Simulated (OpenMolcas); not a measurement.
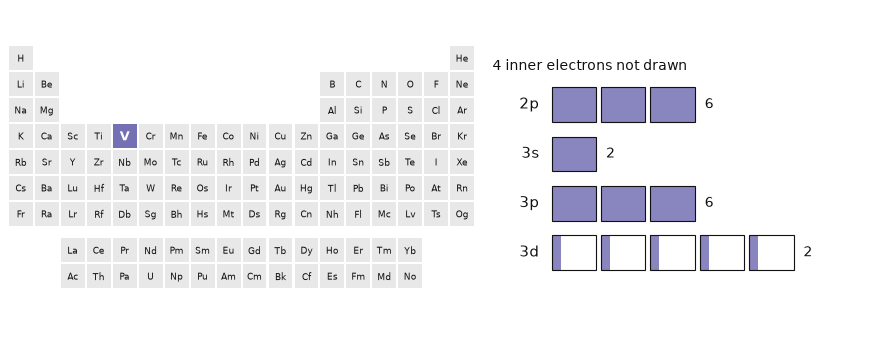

Figure 1. Left, the place of vanadium in the periodic table; right, the outer shells of the leading configuration of the lowest level: a box for each of the 2l + 1 orbitals, shaded by the share of the shell that is filled, with the electron count at the right.

**V³⁺: multiconfigurational calculation**

V³⁺, among 6 point charges of −2.2 e at 2.08 Å, octahedron (Oh), whose field is part of the energies. Computed at this level: state-averaged SS-CASPT2, IPEA shift 0.25, imaginary shift 0.1 hartree, closed shells 3s 3p correlated, active space 2 electrons in the shell 3d, basis ANO-RCC-VDZP, DKH2 scalar Hamiltonian, spin-orbit coupling by RASSI with atomic mean-field integrals (OpenMolcas).

**Input file**
```
&GATEWAY
Coord
1

V 0.0 0.0 0.0
Basis=ANO-RCC-VDZP
Group=XYZ
NoMove
AngMom=0.0 0.0 0.0
AMFI
XField
3 Angstrom 0
2.080000 0.000000 0.000000 -2.200000
0.000000 2.080000 0.000000 -2.200000
0.000000 0.000000 2.080000 -2.200000
&SEWARD
&RASSCF
FileOrb=start.orb
Symmetry=1
Spin=3
nActEl=2 0 0
Inactive=3 6
Ras2=5 0
CIRoot=10 10 1
SDav=10
CIMx=300
Iter=120 100
PrWF=0.3
OrbListing=Nothing
MaxOrb=0
>>> COPY $Project.JobIph JOB001
&RASSCF
FileOrb=start.orb
Symmetry=1
Spin=1
nActEl=2 0 0
Inactive=3 6
Ras2=5 0
CIRoot=15 15 1
SDav=15
CIMx=300
Iter=120 100
PrWF=0.3
OrbListing=Nothing
MaxOrb=0
>>> COPY $Project.JobIph JOB002
&RASSI
NrOfJobIphs=2 10 15
1 2 3 4 5 6 7 8 9 10
1 2 3 4 5 6 7 8 9 10 11 12 13 14 15
IphNames
JOB001
JOB002
EJob
SpinOrbit
DIPRint=1.0
SOCoupling=1000.0
Subsets=2
Property=9
'ANGMOM' 1 'ANGMOM' 2 'ANGMOM' 3 'MLTPL  1' 1 'MLTPL  1' 2 'MLTPL  1' 3
'AMFI' 1 'AMFI' 2 'AMFI' 3
SOProperty=3
'ANGMOM' 1 'ANGMOM' 2 'ANGMOM' 3
>>> COPY JOB001 $Project.JobIph
&CASPT2
Multistate=10 1 2 3 4 5 6 7 8 9 10
NoMult
Frozen=2 3
IPEA=0.25
Imaginary=0.1
MaxIter=60
WThr=0.0 0.3 0.05
PrWF=0.5
NoMix
>>> COPY JOB002 $Project.JobIph
&CASPT2
Multistate=15 1 2 3 4 5 6 7 8 9 10 11 12 13 14 15
NoMult
Frozen=2 3
IPEA=0.25
Imaginary=0.1
MaxIter=60
WThr=0.0 0.3 0.05
PrWF=0.5
NoMix
```

The file start.orb holds starting orbitals from an earlier step. A driver script formed the levels outside the program, from RASSI's spin-orbit matrix and the CASPT2 energies (for multi-state variants, the effective Hamiltonian), averaged over the components of each term or state. The log and the time are those of the CASPT2 step.

Command:
```bash
OMP_NUM_THREADS=1 MOLCAS_MEM=1689 MOLCAS_PROJECT=a pymolcas a.inp > a.log  # once for each step of the input, in one work folder
```

**Log (extracts)**
```
--- CASPT2 ---
Orbital specifications:
      -----------------------

      Symmetry species                           1   2
                                                ag  au
      Frozen orbitals                            2   3
      Inactive orbitals                          1   3
      Active orbitals                            5   0
      Secondary orbitals                         7  13
      Deleted orbitals                           0   0
      Number of basis functions                 15  19
Type of calculation                        SS-CASPT2
      Fock operator                              state-specific
      IPEA shift                                 0.25
      Real shift                                 0.00
      Imaginary shift                            0.10
      The input orbitals will be transformed to quasi-canonical
Reference energy:        -956.4711798129
      E2 (Non-variational):      -0.2122725629
      Shift correction:          -0.0000915052
      E2 (Variational):          -0.2123640681
      Total energy:            -956.6835438810
      Residual norm:              0.0000003886
      Reference weight:           0.96114
      Contributions to the CASPT2 correlation energy
      Active & Virtual Only:         -0.0041796865
      One Inactive Excited:          -0.0722662301
      Two Inactive Excited:          -0.1358266463
Reference energy:        -956.4711798129
      E2 (Non-variational):      -0.2110078459
      Shift correction:          -0.0000871679
      E2 (Variational):          -0.2110950138
      Total energy:            -956.6822748267
      Residual norm:              0.0000003797
      Reference weight:           0.96176
      Contributions to the CASPT2 correlation energy
      Active & Virtual Only:         -0.0040371974
      One Inactive Excited:          -0.0714575809
      Two Inactive Excited:          -0.1355130675
::    CASPT2 Root  1     Total energy:   -956.68354388
::    CASPT2 Root  2     Total energy:   -956.68227483
::    CASPT2 Root  3     Total energy:   -956.68227472
::    CASPT2 Root  4     Total energy:   -956.66212890
::    CASPT2 Root  5     Total energy:   -956.66212694
::    CASPT2 Root  6     Total energy:   -956.66018478
::    CASPT2 Root  7     Total energy:   -956.63450758
::    CASPT2 Root  8     Total energy:   -956.60307062
::    CASPT2 Root  9     Total energy:   -956.60307059
::    CASPT2 Root 10     Total energy:   -956.60289704
--- CASPT2 ---
Orbital specifications:
      -----------------------

      Symmetry species                           1   2
                                                ag  au
      Frozen orbitals                            2   3
      Inactive orbitals                          1   3
      Active orbitals                            5   0
      Secondary orbitals                         7  13
      Deleted orbitals                           0   0
      Number of basis functions                 15  19
Type of calculation                        SS-CASPT2
      Fock operator                              state-specific
      IPEA shift                                 0.25
      Real shift                                 0.00
      Imaginary shift                            0.10
      The input orbitals will be transformed to quasi-canonical
Reference energy:        -956.4046268138
      E2 (Non-variational):      -0.2231087101
      Shift correction:          -0.0001453423
      E2 (Variational):          -0.2232540525
      Total energy:            -956.6278808663
      Residual norm:              0.0000007479
      Reference weight:           0.95699
      Contributions to the CASPT2 correlation energy
      Active & Virtual Only:         -0.0090870924
      One Inactive Excited:          -0.0719717125
      Two Inactive Excited:          -0.1420499052
Reference energy:        -956.4046268138
      E2 (Non-variational):      -0.2234340048
      Shift correction:          -0.0001469005
      E2 (Variational):          -0.2235809053
      Total energy:            -956.6282077191
      Residual norm:              0.0000000786
      Reference weight:           0.95682
      Contributions to the CASPT2 correlation energy
      Active & Virtual Only:         -0.0091458546
      One Inactive Excited:          -0.0721643721
      Two Inactive Excited:          -0.1421237780
::    CASPT2 Root  1     Total energy:   -956.62788087
::    CASPT2 Root  2     Total energy:   -956.62820772
::    CASPT2 Root  3     Total energy:   -956.62837961
::    CASPT2 Root  4     Total energy:   -956.62257837
::    CASPT2 Root  5     Total energy:   -956.62264160
::    CASPT2 Root  6     Total energy:   -956.58622702
::    CASPT2 Root  7     Total energy:   -956.58620973
::    CASPT2 Root  8     Total energy:   -956.58616850
::    CASPT2 Root  9     Total energy:   -956.57231486
::    CASPT2 Root 10     Total energy:   -956.57231848
::    CASPT2 Root 11     Total energy:   -956.57230648
::    CASPT2 Root 12     Total energy:   -956.57872869
::    CASPT2 Root 13     Total energy:   -956.56027147
::    CASPT2 Root 14     Total energy:   -956.56039328
::    CASPT2 Root 15     Total energy:   -956.45904413
```

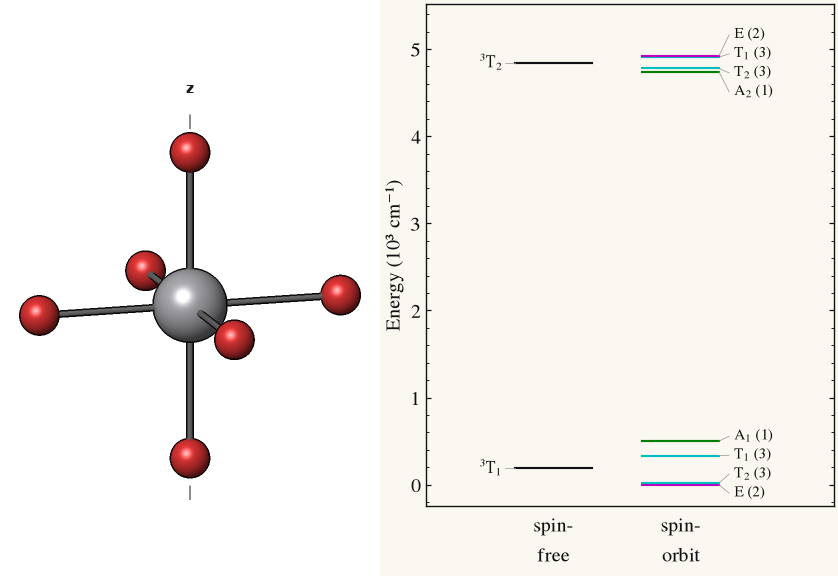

Figure 2. V³⁺ (3d²) among 6 point charges of −2.2 e at 2.08 Å, arranged as: octahedron (Oh), with its levels. Labels give the representation in O, Td, D4 or D3 as the site allows (double group for half-integer spin) where it could be assigned and, in brackets, the degeneracy; spin-free states, where drawn, share the zero of the spin-orbit levels. The ground level is E, doubly degenerate, 100 % from states of spin multiplicity 3. Its principal g values are all close to zero. The next level lies at 19 cm⁻¹ (T₂). The lowest spin-free state is ³T₁, from the free-ion F term; of the same spin there follows at 4,660 cm⁻¹ (³T₂) above it.

**Results in brief**

| quantity | value |
| --- | --- |
| outcome | converged; degenerate states are split by up to 427 cm⁻¹ |
| energy of the lowest spin-free term | −956.68270 hartree |
| energy of the lowest spin-orbit level | −956.68356 hartree |
| CASPT2 correlation energy | −0.2115 hartree |
| largest spread among components of a term | 426.7 cm⁻¹ |
| lowest reference weight | 0.948 |
| hardware | 1 thread of Arm Neoverse V1, 24 GiB of memory available, shared host |
| wall time | 1.9 s |

**Notes**

The components of ³T2, which symmetry makes degenerate, are split by 427 cm⁻¹ in CASPT2, and those of 2 more by over 50 cm⁻¹. This is an artefact; the levels of such states rest on averages and are uncertain by about as much. Limits: point charges lack covalency, field too small at true ligand charges.
